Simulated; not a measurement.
# Monolayer Bi2TeSe2: surface electronic structure, part 3 of 3

How far below the vacuum do the levels of monolayer Bi2TeSe2 lie, and where along the normal do they sit?

DFT, PBEsol, plane-wave PAW, default files, scalar-relativistic (the session's first sound run).

So far, ionisation potential, upper face (eV): step 2 (relaxation) 5.88.

**3. Bands by layer (continued)**

How the area divides among the shells (%):

| shell | 21.2 eV | 100 eV | 1486.7 eV | 5414.7 eV |
| --- | --- | --- | --- | --- |
| Se 4s | 0.0 | 3.7 | 5.2 | 6.4 |
| Se 4p | 58.6 | 1.6 | 6.8 | 3.4 |
| Bi 6s | 2.0 | 0.5 | 2.6 | 5.0 |
| Bi 6p | 20.3 | 0.6 | 1.9 | 3.7 |
| Bi 5d | 0.0 | 92.4 | 78.4 | 75.5 |
| Te 5s | 0.1 | 0.9 | 1.9 | 2.9 |
| Te 5p | 19.1 | 0.3 | 3.2 | 3.1 |

Cross sections used, in Mb an electron:

| shell | 21.2 eV | 100 eV | 1486.7 eV | 5414.7 eV |
| --- | --- | --- | --- | --- |
| Se 4s | - | 0.065 | 0.0011 | 8.1e-5 |
| Se 4p | 2.0 | 0.027 | 6.9e-4 | 2.4e-5 |
| Bi 6s | 0.44 | 0.016 | 5.5e-4 | 6.3e-5 |
| Bi 6p | 1.4 | 0.019 | 3.6e-4 | 3.9e-5 |
| Bi 5d | - | 0.42 | 0.0041 | 2.3e-4 |
| Te 5s | 0.034 | 0.042 | 8.4e-4 | 7.4e-5 |
| Te 5p | 1.4 | 0.020 | 6.2e-4 | 3.9e-5 |

Regions along c: top from 12.5 to 18.7 Å, middle from 9.6 to 12.5 Å.

States with weight above 0.08 nearest the zero at K of the zone, within the window kept, -4.8 to 5.1 eV (levels that the program groups as degenerate share a row):

| E (eV) | weight, total | weight, top | weight, middle |
| --- | --- | --- | --- |
| -4.46 | 1.00 | 0.37 | 0.26 |
| -3.82 | 2.00 | 0.46 | 1.07 |
| -3.41 | 1.00 | 0.47 | 0.05 |
| -2.51 | 2.00 | 0.86 | 0.28 |
| -1.27 | 1.00 | 0.30 | 0.40 |
| -0.46 | 2.00 | 0.62 | 0.75 |
| 2.26 | 1.00 | 0.43 | 0.13 |
| 2.78 | 2.00 | 0.78 | 0.45 |
| 4.55 | 1.00 | 0.36 | 0.29 |
| 4.95 | 2.00 | 0.68 | 0.64 |

States with weight above 0.08 nearest the zero at Γ of the zone, within the window kept, -4.8 to 5.1 eV (levels that the program groups as degenerate share a row):

| E (eV) | weight, total | weight, top | weight, middle |
| --- | --- | --- | --- |
| -1.91 | 1.00 | 0.27 | 0.46 |
| -1.23 | 2.00 | 0.89 | 0.22 |
| -1.18 | 2.00 | 0.96 | 0.07 |
| -0.73 | 1.00 | 0.47 | 0.07 |
| -0.46 | 1.00 | 0.44 | 0.11 |
| -0.12 | 2.00 | 0.25 | 1.50 |
| 1.24 | 1.00 | 0.29 | 0.41 |
| 2.03 | 2.00 | 0.78 | 0.43 |
| 2.82 | 1.00 | 0.26 | 0.48 |
| 3.02 | 2.00 | 0.75 | 0.50 |

States with weight above 0.08 nearest the zero at M of the zone, within the window kept, -4.8 to 5.1 eV (levels that the program groups as degenerate share a row):

| E (eV) | weight, total | weight, top | weight, middle |
| --- | --- | --- | --- |
| -3.23 | 1.00 | 0.27 | 0.45 |
| -2.73 | 1.00 | 0.36 | 0.28 |
| -2.29 | 1.00 | 0.48 | 0.05 |
| -1.82 | 1.00 | 0.42 | 0.16 |
| -1.15 | 1.00 | 0.31 | 0.38 |
| -0.64 | 1.00 | 0.39 | 0.23 |
| -0.56 | 1.00 | 0.21 | 0.59 |
| 1.61 | 1.00 | 0.41 | 0.17 |
| 2.53 | 1.00 | 0.38 | 0.24 |
| 2.64 | 1.00 | 0.40 | 0.21 |

The largest force component on a free atom is 0.080 eV/Å. The relaxation held a dispersion term that this run leaves out, so the two needn't agree; the term doesn't enter the levels.

**4. With spin–orbit coupling**

This step: DFT, PBEsol, plane-wave PAW, default files, with spin-orbit coupling.

Spin–orbit coupling splits and shifts levels of heavy atoms, so the bands are solved again with spinors.

input.yaml reads:

```yaml
crystal:
  lattice:
    - [4.1316475663, 0.0, 0.0]
    - [-2.0658237831, 3.5781117519, 0.0]
    - [0.0, 0.0, 22.0938882666]
  atoms:
    - { symbol: Se, position: [0.3333333333, 0.6666666667, 0.6648183468] }
    - { symbol: Bi, position: [0.0, 0.0, 0.5951195133] }
    - { symbol: Te, position: [0.6666666667, 0.3333333333, 0.5] }
    - { symbol: Bi, position: [0.3333333333, 0.6666666667, 0.4048804867] }
    - { symbol: Se, position: [0.0, 0.0, 0.3351816532] }
kpoints:
  mp_grid: { grid: [6, 6, 1] }
  band_path:
    path:
      - [0.3333333333333, 0.3333333333333, 0.0]
      - [0.0, 0.0, 0.0]
      - [0.5, 0.0, 0.0]
      - [0.3333333333333, 0.3333333333333, 0.0]
    npoints: 20
scf:
  occupations: { method: fermi_dirac, width: 0.02 }
  n_extra_bands: 20
hamiltonian:
  xc: pbesol
  pseudopotentials: { kind: paw_fr }
output:
  forces: true
  write_potential: true
  volumetric_format: []
  fatbands: true
magnetization:
  noncollinear: true
  spin_orbit: true
```

The run is started by

```console
dft run input.yaml --threads 4 --pin off --max-ram 12288MiB --backend cpu --events-out ev --progress --plain --runs-dir out
```

Numbers of over 12 decimals in the logs are rounded to 6 here.

The log of the run:

```text
[...]
non-collinear run that drives no moment, with spin-orbit: no starting moment large enough to seed its density (crystal.atoms[].spin), no starting occupations that ask for one, no magnetisation constraint and no magnetic field, so the semilocal B_xc is pinned to zero
Crystal: 5 atoms, lattice volume = 326.625 Å³
Basis set: ecut = 420 eV, 6325 PW (Γ), exchange–correlation on 60×60×300 points (8 copies of the dense FFT grid, shifted against one another)
Bands: 98, of which v1, the nominal top of the filled ones, is band 78 counted from 1 (77 counted from 0)
Symmetry: 12 space group operations + 12 with time reversal
[...]
k-points: 7 of 36
Projection manifold: j_resolved (fully-relativistic pseudo-atomic orbitals)
[...]
SCF iter   1: F=—  HF=-42320.061696 eV  |F-HF|=—  |Δ(HF+E_count)|=         —  Δρ=1.66e-2  dr2=2.23e0  dr2_m=0.00e0 (ungated)  ethr=2.88e-3  |M|=0.00e0 ∫|m|=0.00e0 μB  |m|>n=0.0e0 m-floor=0.0e0 τ_xc=0.0e0  β_m=0.30  ⟨swp⟩=5.0  Hψ=2351  notcnv=0  defer=4
[...]
spin=Noncollinear: Resta preconditioning applied to the charge; magnetization (m_x, m_y, m_z) channels mix plain (no charge-response kernel on spin).
SCF iter   2: F=—  HF=-42319.668161 eV  |F-HF|=—  |Δ(HF+E_count)|=   3.94e-1  Δρ=8.73e-3  dr2=5.22e-1  dr2_m=0.00e0 (ungated)  ethr=2.86e-3  |M|=0.00e0 ∫|m|=0.00e0 μB  |m|>n=0.0e0 m-floor=0.0e0 τ_xc=0.0e0  β_m=0.35  ⟨swp⟩=2.9  Hψ=433  notcnv=0  defer=40
[...]
SCF iter   9: F=-42319.566338 eV  HF=-42319.566338 eV  |F-HF|=8.70e-9  |Δ(HF+E_count)|=   6.86e-8  Δρ=1.40e-6  dr2=6.66e-9  dr2_m=0.00e0 (ungated)  ethr=1.28e-10  |M|=0.00e0 ∫|m|=0.00e0 μB  |m|>n=0.0e0 m-floor=0.0e0 τ_xc=0.0e0  ⟨swp⟩=21.1  Hψ=3166  notcnv=0
SCF 1 converged in 9 iterations: F = -42319.566338 eV  dr2 = 6.66e-9
[...]
SCF converged after 9 iterations
Magnetization: |M| = 0.0000 μB,  M = (+0.0000, +0.0000, +0.0000) μB
Absolute magnetization: 0.0000 μB (∫|m|)
  site 0: m = (+0.0000, +0.0000, +0.0000) μB, |m| = 0.0000 μB  (R = 1.17 Å)
  site 1: m = (+0.0000, +0.0000, +0.0000) μB, |m| = 0.0000 μB  (R = 1.17 Å)
  site 2: m = (+0.0000, +0.0000, +0.0000) μB, |m| = 0.0000 μB  (R = 1.31 Å)
  site 3: m = (+0.0000, +0.0000, +0.0000) μB, |m| = 0.0000 μB  (R = 1.17 Å)
  site 4: m = (+0.0000, +0.0000, +0.0000) μB, |m| = 0.0000 μB  (R = 1.17 Å)
Free energy (F): -42319.566338 eV
[...]
Internal energy: -42319.566333 eV  (E = F + TS)
E sigma→0 (E₀):  -42319.566336 eV
Entropy (-TS):   -0.000005 eV (-0.001 meV/atom)
Fermi energy:    1.099316 eV
[...]
--- Forces (eV/Å), atoms counted from 1 ---
  atom   1  Se     0.00000000     0.00000000     0.17254523
  atom   2  Bi    -0.00000000    -0.00000000     0.01837927
  atom   3  Te     0.00000000     0.00000000     0.00000000
  atom   4  Bi     0.00000000     0.00000000    -0.01837927
  atom   5  Se    -0.00000000    -0.00000000    -0.17254523
  max |Σ_I F_I| component: 9.25e-18 eV/Å
--- Band table (eV; the first three rows and the last of 7) ---
  k-point 0: bands = [... 74 lower, 0.5634, 0.5634, 0.9313, 0.9313, 1.2665, 1.2665, 2.4317, 2.4317, ... 16 higher]
  k-point 1: bands = [... 74 lower, 0.5704, 0.5704, 0.8335, 0.8335, 1.8488, 1.8488, 2.5832, 2.5832, ... 16 higher]
  k-point 2: bands = [... 74 lower, 0.2491, 0.2491, 0.4990, 0.4990, 2.0523, 2.0523, 3.2211, 3.2211, ... 16 higher]
  k-point 6: bands = [... 74 lower, 0.2457, 0.2457, 0.3258, 0.3258, 2.7425, 2.7425, 3.0696, 3.0696, ... 16 higher]
```

Run time: 2.1 min. Hardware: 4 threads of Intel Xeon Platinum 8259CL at 2.50GHz (Skylake/Cascade Lake), shared host; peak memory 3 GiB; 8.4 min of CPU time.

This step gave:

* free energy: -42319.5663 eV
* Fermi energy: 1.099 eV
* gap on the k-mesh: 0.3352 eV
* gap on the path: 0.3352 eV
* least direct gap on the path: 0.3352 eV
* valence top on path: 0 eV
* ionisation potential, upper face: 5.639 eV
* upper vacuum level less the lowest empty level (Kohn–Sham affinity): 5.303 eV
* ionisation potential, lower face: 5.639 eV

Electronic bands along the path, in eV, zero at the valence-band maximum; v1 is the highest filled band, c1 the lowest empty one:

| point | v4 | v3 | v2 | v1 | c1 | c2 | c3 | c4 |
| --- | --- | --- | --- | --- | --- | --- | --- | --- |
| K | -0.69 | -0.69 | -0.60 | -0.60 | 1.81 | 1.81 | 2.14 | 2.14 |
| Γ | -0.37 | -0.37 | 0.00 | 0.00 | 0.34 | 0.34 | 1.50 | 1.50 |
| M | -0.85 | -0.85 | -0.62 | -0.62 | 1.10 | 1.10 | 2.29 | 2.29 |
| K | -0.69 | -0.69 | -0.60 | -0.60 | 1.81 | 1.81 | 2.14 | 2.14 |

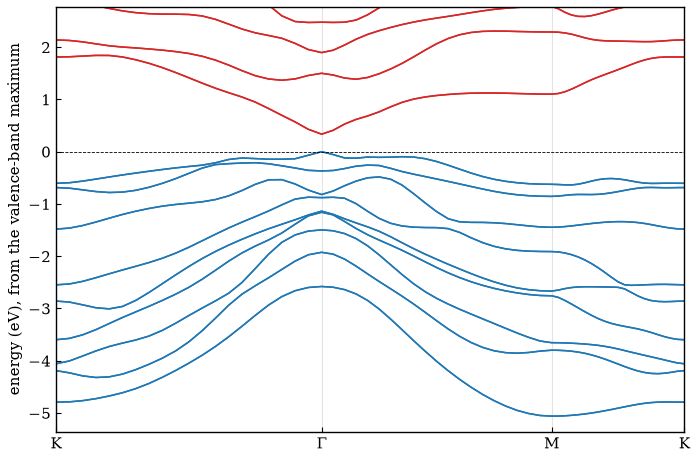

Electronic bands along the path; lines of filled and empty bands in two colours.

The two runs compared:

| quantity | this run | base run | difference |
| --- | --- | --- | --- |
| ionisation potential, upper face (eV) | 5.6387 | 5.8507 | -0.212 |
| upper vacuum level less the lowest empty level (Kohn–Sham affinity) (eV) | 5.3034 | 4.6477 | 0.656 |
| gap on the path (eV) | 0.3352 | 1.203 | -0.868 |
| gap on the k-mesh (eV) | 0.33524 | 1.2351 | -0.900 |

The two runs differ clearly in the gap on the k-mesh: 0.335 eV against 1.24 eV.

**5. Constant-energy maps**

This step: DFT, PBEsol, plane-wave PAW, default files, scalar-relativistic.

Analysers record intensity over the zone at fixed energy, so the same weights are taken on a square grid of wave vectors.

input.yaml reads:

```yaml
crystal:
  lattice:
    - [4.1316475663, 0.0, 0.0]
    - [-2.0658237831, 3.5781117519, 0.0]
    - [0.0, 0.0, 22.0938882666]
  atoms:
    - { symbol: Se, position: [0.3333333333, 0.6666666667, 0.6648183468] }
    - { symbol: Bi, position: [0.0, 0.0, 0.5951195133] }
    - { symbol: Te, position: [0.6666666667, 0.3333333333, 0.5] }
    - { symbol: Bi, position: [0.3333333333, 0.6666666667, 0.4048804867] }
    - { symbol: Se, position: [0.0, 0.0, 0.3351816532] }
kpoints:
  mp_grid: { grid: [6, 6, 1] }
scf:
  occupations: { method: fermi_dirac, width: 0.02 }
  n_extra_bands: 10
hamiltonian:
  xc: pbesol
  pseudopotentials: { kind: paw }
output:
  forces: true
  write_potential: true
  volumetric_format: []
  eigenstates:
    kpoints:
      - [0.29311, -0.2587397, 0.0]
      - [0.363799, -0.2940842, 0.0]
      - [0.434488, -0.3294287, 0.0]
      - [-0.494823, -0.3647732, 0.0]
      - [-0.424134, -0.4001177, 0.0]
      - [-0.353445, -0.4354622, 0.0]
      # [... 121 more points ...]
      - [-0.070689, 0.0353445, 0.0]
      - [0.0, 0.0, 0.0]
    e_range: [-3.0, 1.5]
    unfold:
      supercell_matrix: [[1, 0, 0], [0, 1, 0], [0, 0, 1]]
      layers:
        axis: 3
        edges: [0.154136, 0.434332, 0.434432, 0.565567, 0.565667, 0.845863]
```

The log of the run:

```text
[...]
Crystal: 5 atoms, lattice volume = 326.625 Å³
Basis set: ecut = 420 eV, 6325 PW (Γ), exchange–correlation on 60×60×300 points (8 copies of the dense FFT grid, shifted against one another)
Bands: 49, of which v1, the nominal top of the filled ones, is band 39 counted from 1 (38 counted from 0)
Symmetry: 12 space group operations
[...]
k-points: 7 of 36
[...]
SCF iter   1: F=—  HF=-42235.277235 eV  |F-HF|=—  |Δ(HF+E_count)|=         —  Δρ=1.94e-3  dr2=3.09e-2  ethr=1.77e-3  ⟨swp⟩=11.3  Hψ=1684  notcnv=0
[...]
SCF iter   7: F=-42235.270968 eV  HF=-42235.270968 eV  |F-HF|=3.40e-8  |Δ(HF+E_count)|=   6.96e-7  Δρ=3.09e-6  dr2=6.36e-8  ethr=1.28e-10  ⟨swp⟩=19.7  Hψ=3190  notcnv=0
SCF 1 converged in 7 iterations: F = -42235.270968 eV  dr2 = 6.36e-8
[...]
SCF converged after 7 iterations
Free energy (F): -42235.270968 eV
[...]
Internal energy: -42235.270968 eV  (E = F + TS)
E sigma→0 (E₀):  -42235.270968 eV
Fermi energy:    1.360846 eV
[...]
--- Forces (eV/Å), atoms counted from 1 ---
  atom   1  Se     0.00000000     0.00000000     0.07577568
  atom   2  Bi    -0.00000000    -0.00000000     0.08037475
  atom   3  Te     0.00000000     0.00000000     0.00000000
  atom   4  Bi     0.00000000     0.00000000    -0.08037475
  atom   5  Se    -0.00000000    -0.00000000    -0.07577568
  max |Σ_I F_I| component: 4.63e-17 eV/Å
--- Band table (eV; the first three rows and the last of 7) ---
  k-point 0: bands = [... 35 lower, -0.0076, 0.2676, 0.6042, 0.6042, 1.9604, 2.7576, 2.7576, 3.5497, ... 6 higher]
  k-point 1: bands = [... 35 lower, -0.5909, 0.4183, 0.5332, 0.7253, 2.3135, 3.0339, 3.0983, 3.7688, ... 6 higher]
  k-point 2: bands = [... 35 lower, -0.8474, -0.3667, 0.2904, 0.3622, 2.3823, 3.3520, 3.3660, 4.3357, ... 6 higher]
  k-point 6: bands = [... 35 lower, -1.7840, -0.5456, 0.2671, 0.2671, 2.9821, 3.5059, 3.5059, 5.2719, ... 6 higher]
```

It took 22 s on 4 threads; peak memory 1.4 GiB.

Numbers from this step:

- free energy: -42235.2710 eV
- Fermi energy: 1.361 eV
- gap on the k-mesh: 1.235 eV
- ionisation potential, upper face: 5.883 eV
- upper vacuum level less the lowest empty level (Kohn–Sham affinity): 4.648 eV
- ionisation potential, lower face: 5.883 eV

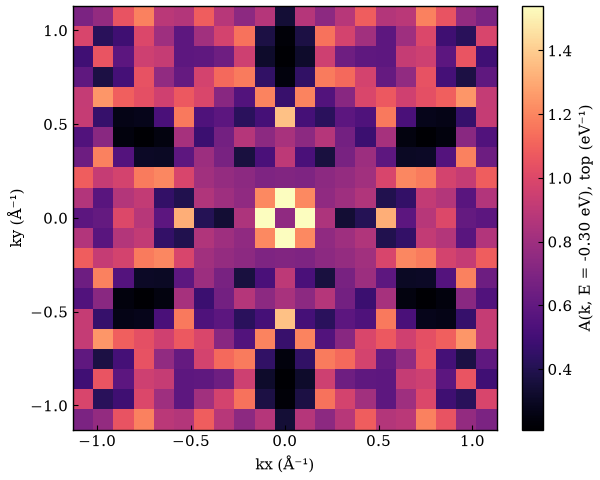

A(k, E = -0.30 eV), top over kx and ky. Zero: valence-band maximum; centre [0, 0, 0]; axes [1, 0, 0], [0, 1, 0].

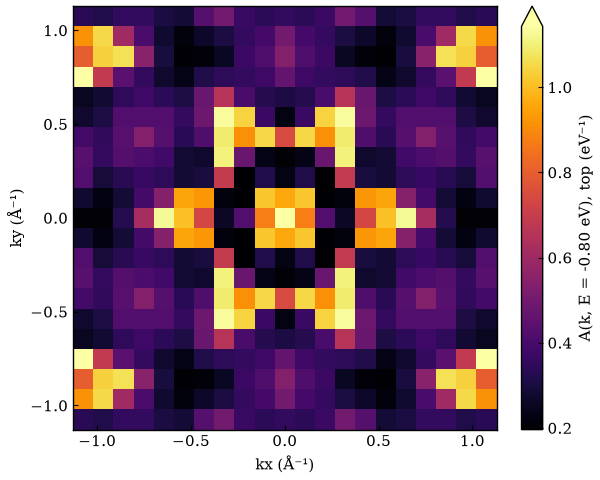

A(k, E = -0.80 eV), top over kx and ky. Zero: valence-band maximum; centre [0, 0, 0]; axes [1, 0, 0], [0, 1, 0].

In the map at -0.30 eV the intensity peaks 0.11 Å⁻¹ from the map's centre (the map runs past the first zone), and 77 % of the points pass 30 % of that peak; the grid step of 0.11 Å⁻¹ is coarse against sharp contours.

**6. Summary of results**

```json
{"ionisation potential": "5.85 eV", "electron affinity (Kohn–Sham)": "4.65 eV"}
```

What this shows: The valence top of monolayer Bi2TeSe2 lies 5.85 eV below the vacuum and the lowest empty level 4.65 eV without spin–orbit coupling (5.64 and 5.30 eV with it). The gap on the path is indirect, from a point between K and Γ to Γ; with spin–orbit coupling it is direct at Γ, 0.34 eV. At 21.2 eV the valence spectrum has its highest listed peaks within 9.65 eV at 0.4 eV (Se 4p) and 2.3 eV (Se 4p). At 1486.7 eV the valence spectrum has its highest listed peaks within 13 eV at 0.4 eV (Se 4p), 2.3 eV (Se 4p), 9.6 eV (mixed, Bi 6s leading), 10.8 eV (mixed, Te 5s leading) and 12.2 eV (Se 4s), and the deeper Bi 5d line at 22.5 eV is higher still (without the spin–orbit splitting that a measurement shows). The shell named is the one with most of the intensity, cross sections included, not always the one with most states there. With spin-orbit coupling on, the ionisation potential moves from 5.85 to 5.64 eV. Where the k-mesh misses a band edge that the path finds, ionisation potential and affinity are moved to the path's edges (step: bands). Semilocal functionals put filled localised shells such as Bi 5d too near the top of the filled states. The affinity uses the Kohn–Sham gap, which is too small, so the true affinity is lower and the true ionisation potential usually higher.

[Logs are printed without paths, hosts, clocks, repeated set-up lines and the standing remarks that a program may print on its own settings, such as how far it seeks lower states.]

[Hosts, paths, dates, database ids (printed as entryN), source tags and the programs' standing remarks are cut or masked in the printed files.]

[Maps of the electrostatic potential energy from the program leave out the sawtooth potential of an applied field or a dipole correction, so their vacuum need not be flat; work functions include it.]
